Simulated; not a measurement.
# SnO₂: does the functional matter for S of electrons?

SnO₂ (space group P6₃/mmc, No. 194); a = 3.191 Å and c = 12.585 Å. The same cell, computed in the unnamed code with PBEsol and r²SCAN; rigid bands, constant relaxation time.

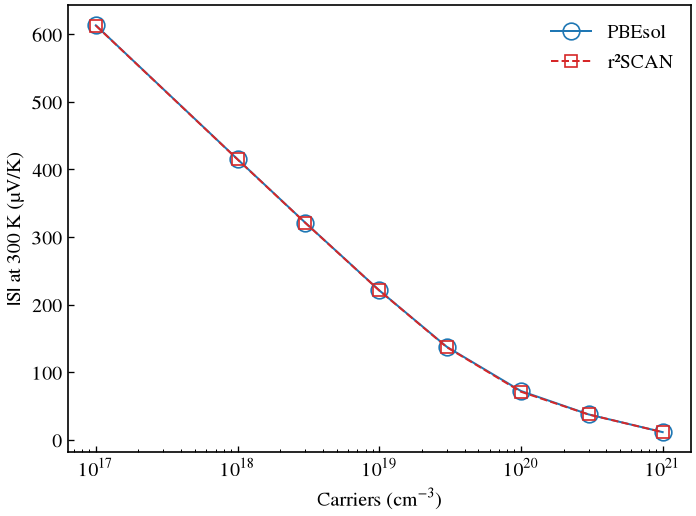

| functional | gap (eV) | |S| at 10²⁰ cm⁻³ (µV/K) |
| --- | --- | --- |
| PBEsol | 2.62 | 72 |
| r²SCAN | 3.22 | 71 |

The gap ranges from 2.62 to 3.22 eV, but |S| of electrons at 10²⁰ cm⁻³ differs by only 1 µV/K: with one kind of carrier S depends on the shape of its own band edge, not on the gap. The runs have no spin–orbit coupling. This is not the usual form of SnO₂, which has the space group P4₂/mnm.

Measured cost of this study's runs, whether or not they are used above (unnamed code, SnO2, 6 atoms, cutoff 600 eV), all on 4 threads of Arm Neoverse V1, shared host:

| run | level | k-mesh | dense mesh | runs | wall time |
| --- | --- | --- | --- | --- | --- |
| SCF | PBEsol | 6×6×2 | – | 1 | 1.4 s |
| cell relaxation | PBEsol | 9×9×2 | – | 3 | 5.6 to 26 s each |
| SCF, dense-mesh levels and bands, from a saved state | PBEsol | 9×9×2 | 18×18×4 | 1 | 12 s |
| SCF and states at listed k-points, from a saved state | PBEsol | 9×9×2 | – | 3 | 3.2 to 11 s each |
| SCF | r2SCAN | 9×9×2 | – | 1 | 4.9 s |
| SCF, dense-mesh levels and bands, from a saved state | r2SCAN | 9×9×2 | 18×18×4 | 1 | 17 s |
| SCF and states at listed k-points, from a saved state | r2SCAN | 9×9×2 | – | 3 | 5 to 16 s each |

Each time is that of one step. Some steps read the files of earlier runs, which need not all be listed here.
